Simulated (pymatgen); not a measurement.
# How thermal motion changes the powder pattern of CoC₄N₂H₄Cl₂

CoC₄N₂H₄Cl₂ (space group Cmmm, No. 65), with a = 7.104 Å, b = 12.001 Å and c = 3.538 Å. The lines were computed for Cu Kα radiation (1.5418 Å) by kinematic theory, once with the atoms at rest and then with B factors that average 1.65 Å², 3.29 Å² and 6.58 Å². Each pattern is scaled to its strongest line; the right panel compares each line with its height for atoms at rest, relative to the line at the lowest angle.

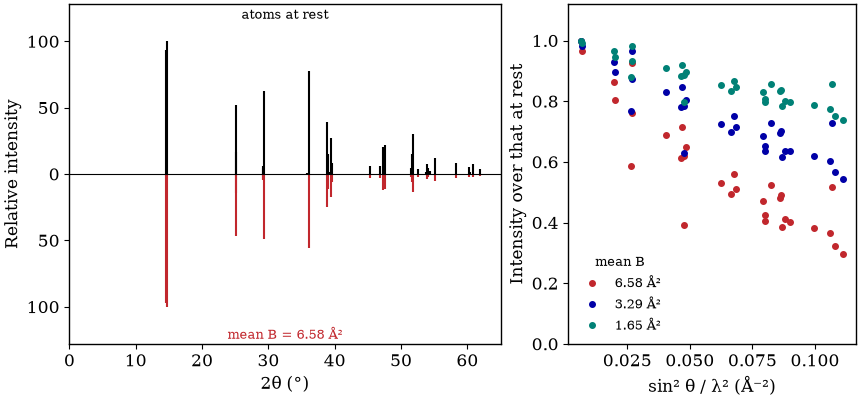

Thermal motion leaves every line where it is and weakens it by exp(−2B sin² θ/λ²), the more the higher the angle. (080) at 61.85°, the line at the highest angle that all runs share, keeps 30 % of its intensity when B averages 6.58 Å², measured against (110) at 14.49°. The formula with that mean B gives 25 %. The difference comes from the atoms' unlike B factors, which weigh differently in each line.

What the underlying runs cost (pymatgen, X-ray powder pattern, CoH4C4N2Cl2): 4 runs, 1.4 to 1.5 s each, on 1 thread of Arm Neoverse V1, shared host.
